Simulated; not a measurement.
# TiB₂: density of states, PBE and RPBE

TiB₂, hexagonal, space group P6/mmm (No. 191), with a = 3.029 Å and c = 3.228 Å. The same cell was run with PBE and RPBE. Each set counts from its own Fermi level. Curves are smoothed (Gaussian, σ = 0.1 eV).

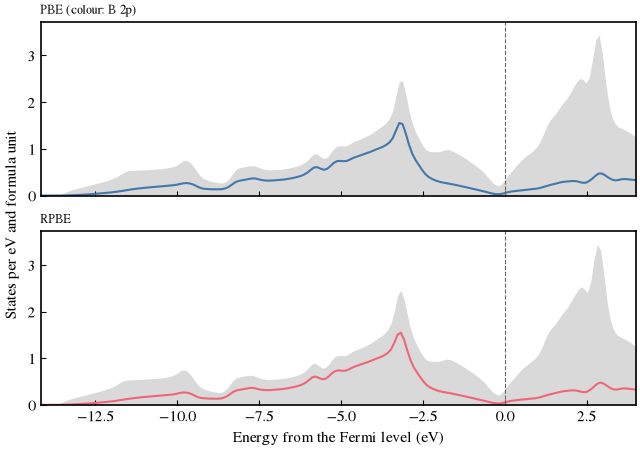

Means are taken over the group of filled bands that holds most of a shell.

| level | states at the Fermi level (per eV and formula unit) | mean energy of filled B 2p (eV) |
| --- | --- | --- |
| PBE | 0.34 | −5.13 |
| RPBE | 0.34 | −5.16 |

The mean energies in the table differ by less than 0.1 eV.

Values given without a source come from calculations.

Measured cost of the runs behind these results (SCF, bands and DOS, TiB2, 3 atoms, k-mesh 18×18×12, cutoff 420 eV, dense mesh 24×24×20), all on 2 threads of AMD EPYC 7R43 (Zen 3), shared host:

| level | wall time |
| --- | --- |
| PBE | 9.8 s |
| RPBE | 10 s |
